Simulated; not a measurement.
## Run report: TiO2, single-point calculation

System: TiO2 (P1, 12 atoms in the cell).
Method: DFT r2SCAN, scalar-relativistic, plane waves, PAW, no spin polarisation.

The structure derives from a Materials Project entry. It belongs to a series of runs on one base structure; here: cell sheared at random, sigma 0.01, atoms nudged by 0.01 A. Figures and captions count atoms from 1; the log counts them from 0 in places.

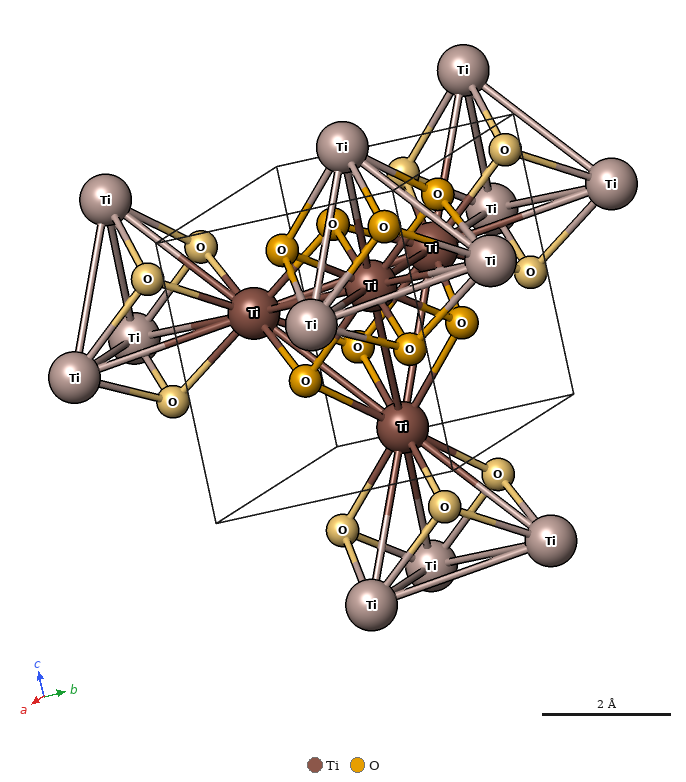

Figure 1. The structure (ball-and-stick view of the cell of the calculation, seen slightly off an axis; neighbours outside the cell are drawn fainter). An atom can appear more than once, as a periodic image. Near neighbours in the periodic cell (some may lie outside the picture): Ti has 6 O at 1.90 to 2.01 Å and 6 Ti at 2.91 to 3.03 Å; O has 3 Ti at 1.90 to 2.01 Å.

**Input file**
```yaml
crystal:
  lattice:
    - [-0.0531489177, 4.1716930547, 4.0723931791]
    - [4.2300727686, -0.0807980833, 4.1000423447]
    - [4.1812834231, 4.1505528749, -0.0320087379]
  atoms:
    - { symbol: Ti, position: [0.6260394124, 0.6283792801, 0.1226969231] }
    - { symbol: Ti, position: [0.1255449564, 0.6255354382, 0.6260738197] }
    - { symbol: Ti, position: [0.623522652, 0.1260021015, 0.6233479903] }
    - { symbol: Ti, position: [0.6249699031, 0.6232382681, 0.6289544687] }
    - { symbol: O, position: [0.3940734282, 0.3899286845, 0.3917126121] }
    - { symbol: O, position: [0.3902259102, 0.8275521965, 0.3942628552] }
    - { symbol: O, position: [0.3883145202, 0.3925254467, 0.8275038252] }
    - { symbol: O, position: [0.828670992, 0.3897262615, 0.3891785023] }
    - { symbol: O, position: [0.8593966453, 0.854286879, 0.4238237529] }
    - { symbol: O, position: [0.4222285671, 0.8595572059, 0.8554749244] }
    - { symbol: O, position: [0.8589027621, 0.4257464269, 0.8567813647] }
    - { symbol: O, position: [0.8581102511, 0.8575218111, 0.8601889613] }
basis:
  ecutwfc: 500
kpoints:
  mp_grid: { grid: [6, 6, 6] }
hamiltonian:
  xc: r2scan
scf:
  occupations: { method: gaussian, width: 0.05 }
output:
  forces: true
  stress: true
  eigenvalues: true
```

Machine: 2 threads of AMD EPYC (Zen 3), 32 GiB of memory available, shared host.

Launch command:
```bash
dft run input.yaml --threads 2 --pin off --max-ram 5120MiB --backend cpu --events-out ev --progress --plain --runs-dir out
```

**What the program printed**
```
Engine: dft, x86_64-unknown-linux-gnu
Pseudopotentials: kind: paw
Pseudopotential: Ti, paw, valence charge 12, recommended cutoff 500 eV (meta_gga), Ti.paw
Pseudopotential: O, paw, valence charge 6, recommended cutoff 500 eV (meta_gga), O.paw
Functional definition: r2SCAN
  parameter k0 = 0.174
  parameter k1 = 0.065
  parameter a1 = 4.9479
  exchange = r2scan_x(k0 = k0, k1 = k1, a1 = a1)
  correlation = r2scan_c
Crystal: 12 atoms, lattice volume = 145.862 Å³
Basis set: ecut = 500 eV, 3711 PW (Γ), exchange–correlation on 180×180×180 points (64 copies of the dense FFT grid, shifted against one another)
Bands: 60, of which v1, the nominal top of the filled ones, is band 48 counted from 1 (47 counted from 0)
Symmetry: 1 space group operations
Space group: P1 (ITA 1), of the structure as read, at distance tolerance 5.3e-5 Å
k-points: 112 of 216 (time reversal used)
Non-local potential: Ti, projectors of the file, l = 0: 3, l = 1: 2, l = 2: 3, l = 3: 1
Non-local potential: O, projectors of the file, l = 0: 2, l = 1: 2, l = 2: 1
PAW form: soft (Blöchl's): semilocal exchange-correlation on the pseudo side does not see the compensation charge
PAW frozen core: Ti, regenerated for the run's functional (the file was generated under x = pbe(κ = 0.804, μ = 0.2195149727645171), c = pbe(β = 0.06672455060314922))
PAW frozen core: O, regenerated for the run's functional (the file was generated under x = pbe(κ = 0.804, μ = 0.2195149727645171), c = pbe(β = 0.06672455060314922))
PAW one-centre angular grid: Ti, 590 points (default); XC on 160 Gauss nodes
PAW one-centre angular grid: O, 302 points (default); XC on 160 Gauss nodes
Initial density: superposition of atomic densities (neutral atoms: chi_scale 0, normalization atom), corrected by the library's trained network
Initial wavefunctions: pseudopotential atomic-orbital guess
Functional: x = r2scan, c = r2scan; τ floored in thin density (d = 2e-4 eV/Å³)
SCF iter   1: F=—  HF=-14582.741785 eV  |F-HF|=—  |Δ(HF+E_count)|=         —  Δρ=2.78e-2  dr2=1.31e0  dr2_τ=8.06e-1  ethr=1.77e-3  ⟨swp⟩=5.0  Hψ=26038  notcnv=0  defer=7
preconditioner: auto → Resta (q_TF=auto, 2.545 Å⁻¹)  ε∞=6.4  [insulator: Δε(μ)=2.616 eV  Ē_g=10.582 eV  σ=0.050 eV  W_gap=1.00  n_scr=50 (ndim 8)  ℏωp=24.6 eV  f_vac=0.164  D(μ)=0.00/eV (n_scr^D=0)  ε∞_Penn≈6.4]
SCF iter   2: F=—  HF=-14582.823355 eV  |F-HF|=—  |Δ(HF+E_count)|=   8.16e-2  Δρ=1.45e-2  dr2=1.66e-1  dr2_τ=7.10e-2  ethr=1.36e-3  ⟨swp⟩=3.0  Hψ=13591  notcnv=0  defer=713
SCF iter   3: F=—  HF=-14582.799853 eV  |F-HF|=—  |Δ(HF+E_count)|=   2.35e-2  Δρ=5.34e-3  dr2=2.88e-2  dr2_τ=1.35e-3  ethr=1.73e-4  ⟨swp⟩=2.3  Hψ=10205  notcnv=0  defer=377
automatic band count: iteration 3 solves 57 bands in place of 60: the levels show a gap, and the empty bands left out lie too high to hold charge; the band table lists the bands solved (type scf.n_extra_bands for more)
SCF iter   4: F=—  HF=-14582.794601 eV  |F-HF|=—  |Δ(HF+E_count)|=   5.25e-3  Δρ=1.42e-3  dr2=2.32e-3  dr2_τ=2.97e-4  ethr=3.00e-5  ⟨swp⟩=2.0  Hψ=9329  notcnv=0  defer=377
SCF iter   5: F=—  HF=-14582.794619 eV  |F-HF|=—  |Δ(HF+E_count)|=   1.80e-5  Δρ=3.82e-4  dr2=3.74e-4  dr2_τ=2.19e-5  ethr=2.41e-6  ⟨swp⟩=2.4  Hψ=10482  notcnv=0  defer=377
SCF iter   6: F=—  HF=-14582.794657 eV  |F-HF|=—  |Δ(HF+E_count)|=   3.75e-5  Δρ=3.37e-4  dr2=2.01e-4  dr2_τ=1.75e-5  ethr=3.90e-7  ⟨swp⟩=2.0  Hψ=9048  notcnv=0  defer=377
SCF iter   7: F=—  HF=-14582.794636 eV  |F-HF|=—  |Δ(HF+E_count)|=   2.05e-5  Δρ=7.39e-5  dr2=1.25e-5  dr2_τ=6.01e-7  ethr=2.09e-7  ⟨swp⟩=2.0  Hψ=8699  notcnv=0  defer=377
SCF iter   8: F=—  HF=-14582.794782 eV  |F-HF|=—  |Δ(HF+E_count)|=   1.46e-4  Δρ=4.24e-5  dr2=2.48e-6  dr2_τ=2.81e-7  ethr=1.30e-8  ⟨swp⟩=2.0  Hψ=9898  notcnv=0  defer=377
SCF iter   9: F=—  HF=-14582.794782 eV  |F-HF|=—  |Δ(HF+E_count)|=   6.41e-8  Δρ=1.54e-5  dr2=2.98e-7  dr2_τ=3.63e-8  ethr=2.59e-9  ⟨swp⟩=2.0  Hψ=9450  notcnv=0  defer=377
SCF iter  10: F=-14582.794782 eV  HF=-14582.794782 eV  |F-HF|=1.27e-8  |Δ(HF+E_count)|=   5.63e-8  Δρ=5.50e-6  dr2=4.12e-8  dr2_τ=5.07e-9  ethr=1.04e-10  ⟨swp⟩=11.5  Hψ=28492  notcnv=0
SCF 1 converged in 10 iterations: F = -14582.794782 eV  dr2 = 4.12e-8
  greatest PAW one-centre occupation: 1.000 electrons in one spin orbital (limit 2), on the Ti atom at site 3 (counted from 0), in its partial waves of l = 1
```

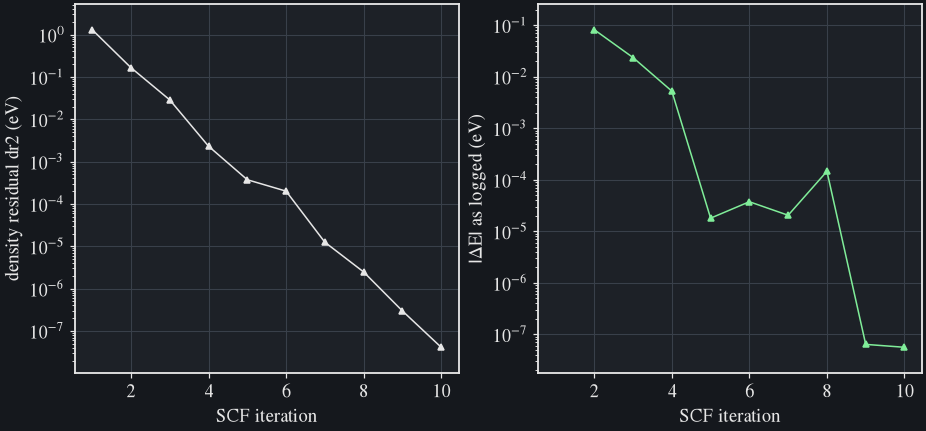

Figure 2. Convergence of the self-consistent field: density residual dr2 and size of the energy change against the SCF iteration. The residual falls at every step.

```
SCF converged after 10 iterations
Free energy (F): -14582.794782 eV
Harris-Foulkes:  -14582.794782 eV  (|F-HF|=1.27e-8)
Internal energy: -14582.794782 eV  (E = F + TS)
E sigma→0 (E₀):  -14582.794782 eV
Fermi energy:    6.717818 eV
--- Per-component energies (eV) ---
  E_band       = -1125.328670
  E_kinetic    = 2503.872479
  E_local      = -8680.430932  (includes V_loc(G=0)·N_el)
  E_nonlocal   = 385.355139
  E_hartree    = 3479.088544
  E_xc         = -965.649153
  E_vxc        = -1387.972865  (∫ρ·V_xc dr)
  E_paw        = -5495.121180  (= ΣΔE_a)
  E_vpaw       = -996.953085  (= ΣTr[D̂ρ^β])
  E_aug_tail   = 0.008634  (compensation charges beyond the density's cutoff)
  E_vtau       = 92.613869  (kinetic-family band-sum trace: ∫τ·v_τ [+ j·A + Jᵃ·Aᵃ] dr)
  E_ewald      = -5808.648958
  E_core_change = -1.269356  (= ΣΔE_core)
  E_smearing   = -0.000000  (= −TS)
  E_closure    = -0.000000  (closes the sum)
  Σ components = -14582.794782   (vs F -14582.794782, Δ=0.00e0)
--- Forces (eV/Å), atoms counted from 1 ---
  atom   1  Ti     0.27095890     0.34198338    -0.23254513
  atom   2  Ti    -0.12753028    -0.06619534     0.18716068
  atom   3  Ti    -0.07416599    -0.25774072     0.27314915
  atom   4  Ti    -0.21899178    -0.18390910     0.08384905
  atom   5  O      0.04960929    -0.25894842    -0.53130240
  atom   6  O     -0.45411885     0.00043742     0.33388150
  atom   7  O     -0.23768674     0.16456759    -0.45282142
  atom   8  O      0.32514954    -0.10969876     0.28465310
  atom   9  O      0.22584452    -0.04491214     0.58712360
  atom  10  O     -0.05545412     0.25783292    -0.47991753
  atom  11  O      0.24740677     0.06426712    -0.64610068
  atom  12  O      0.04898679     0.09230295     0.59283970
  max |Σ_I F_I| component: 3.04e-5 eV/Å
--- Stress (GPa, compression-positive) ---
       -3.210561       2.746750       0.201508
        2.746751      -0.063979       1.521914
        0.201508       1.521915       7.432455
  P = ⅓ Tr σ = 1.3860 GPa (13.860 kbar)
--- Band table (eV; the first three rows and the last of 112) ---
  k-point 0: bands = ["-52.9222", "-52.8549", "-52.8198", "-52.7202", "-28.6221", "-28.3068", "-28.2899", "-28.2511", "-28.0912", "-28.0662", "-27.9197", "-27.8931", "-27.8702", "-27.8271", "-27.8061", "-27.7715", "-13.0020", "-12.0937", "-12.0131", "-12.0069", "-11.3252", "-11.1526", "-11.1017", "-11.0734", "0.5376", "1.1904", "1.2108", "1.2570", "1.6563", "1.6779", "2.5874", "2.6359", "2.6956", "2.7744", "2.7894", "2.9918", "4.0357", "4.1979", "4.2543", "4.3964", "4.5177", "4.5705", "4.6595", "4.7137", "4.7843", "5.4758", "5.5926", "5.6580", "7.7511", "7.8816", "9.2839", "9.3591", "9.5018", "9.7608", "9.8755", "9.9418", "10.0425"]
  k-point 1: bands = ["-52.9194", "-52.8547", "-52.8224", "-52.7207", "-28.5895", "-28.2901", "-28.2767", "-28.2391", "-28.0893", "-28.0660", "-27.9364", "-27.9064", "-27.8911", "-27.8445", "-27.8178", "-27.7756", "-12.9227", "-12.0505", "-12.0057", "-11.9579", "-11.3943", "-11.1993", "-11.1501", "-11.1069", "0.6775", "1.3039", "1.3660", "1.3930", "1.6829", "1.7147", "2.5107", "2.5661", "2.6470", "2.7585", "2.7851", "2.9047", "4.0243", "4.1054", "4.1976", "4.2998", "4.3473", "4.4273", "4.6149", "4.7654", "4.8333", "5.3367", "5.4819", "5.6618", "7.9555", "8.0777", "9.3481", "9.4078", "9.5574", "9.7655", "9.8602", "9.9039", "10.0102"]
  k-point 2: bands = ["-52.9134", "-52.8541", "-52.8285", "-52.7214", "-28.5161", "-28.2479", "-28.2380", "-28.2061", "-28.0812", "-28.0648", "-28.0128", "-27.9754", "-27.9020", "-27.8926", "-27.8216", "-27.7795", "-12.7327", "-11.9851", "-11.9365", "-11.8320", "-11.6028", "-11.3146", "-11.2806", "-11.1403", "1.0327", "1.5703", "1.6234", "1.7568", "1.8106", "1.8854", "2.3171", "2.3977", "2.5318", "2.6220", "2.8404", "2.8515", "3.6354", "3.7010", "3.7105", "4.1604", "4.2117", "4.3858", "4.6824", "4.8589", "4.8916", "4.9842", "5.5002", "5.6680", "8.3532", "8.4496", "9.4557", "9.5080", "9.6793", "9.7554", "9.7752", "9.8238", "9.9340"]
  k-point 111: bands = ["-52.9164", "-52.8530", "-52.8190", "-52.7291", "-28.4975", "-28.2391", "-28.1936", "-28.1708", "-28.0476", "-28.0401", "-28.0087", "-27.9511", "-27.9448", "-27.9185", "-27.8815", "-27.8550", "-12.6070", "-11.8985", "-11.8454", "-11.8186", "-11.6810", "-11.4401", "-11.3772", "-11.1762", "1.3381", "1.6811", "1.7409", "1.8861", "1.9279", "2.1878", "2.2534", "2.3772", "2.4251", "2.4909", "3.0509", "3.0938", "3.1500", "3.2040", "3.2714", "4.1713", "4.2160", "4.3107", "4.6174", "4.7373", "4.9370", "5.0481", "5.5183", "5.6298", "8.5453", "8.6398", "9.4751", "9.5676", "9.7091", "9.7939", "9.8310", "9.8605", "9.8979"]
```

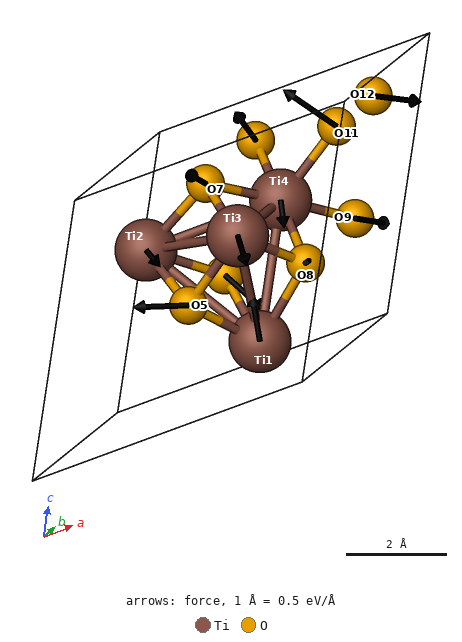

Figure 3. Forces on the atoms as black arrows (ball-and-stick view of the cell of the calculation, seen slightly off an axis; atoms are numbered from 1 in the order of the input). The largest act on O11 (0.69 eV/Å); O9 (0.63 eV/Å); O12 (0.60 eV/Å); O5 (0.59 eV/Å), among others. The geometry is not a stationary point of this energy.

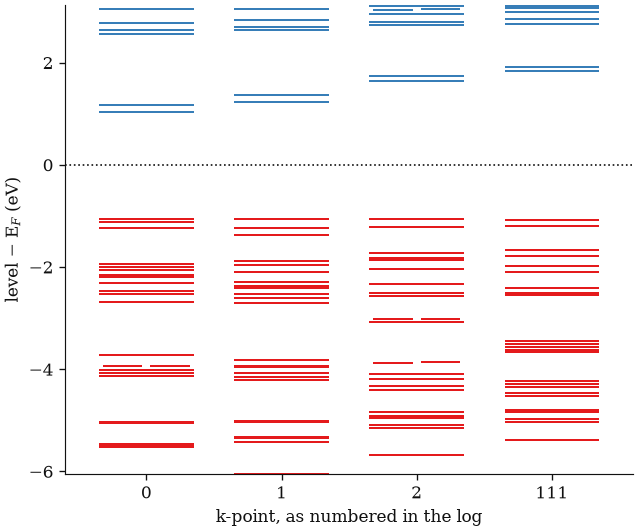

Figure 4. Kohn–Sham levels near the Fermi level (dotted) at the few k-points that the log prints; levels within 0.02 eV of each other stand side by side. Among these points the highest filled and lowest empty levels are 2.08 eV apart; the gap on the full mesh, 2.07 eV, has an edge at a point that isn't printed.

**Results in brief**

| quantity | value |
| --- | --- |
| outcome | converged |
| space group (tolerance 0.01 Å) | P1 (1) |
| electrons treated | 96 |
| free energy | −14582.7948 eV |
| Fermi energy | 6.718 eV |
| gap on the k-point mesh | 2.07 eV |
| pressure | 1.39 GPa |
| largest force (length of the vector) | 0.695 eV/Å |
| wall time | 95 s (CPU time 3.1 min) |
| peak memory | 1.3 GiB |
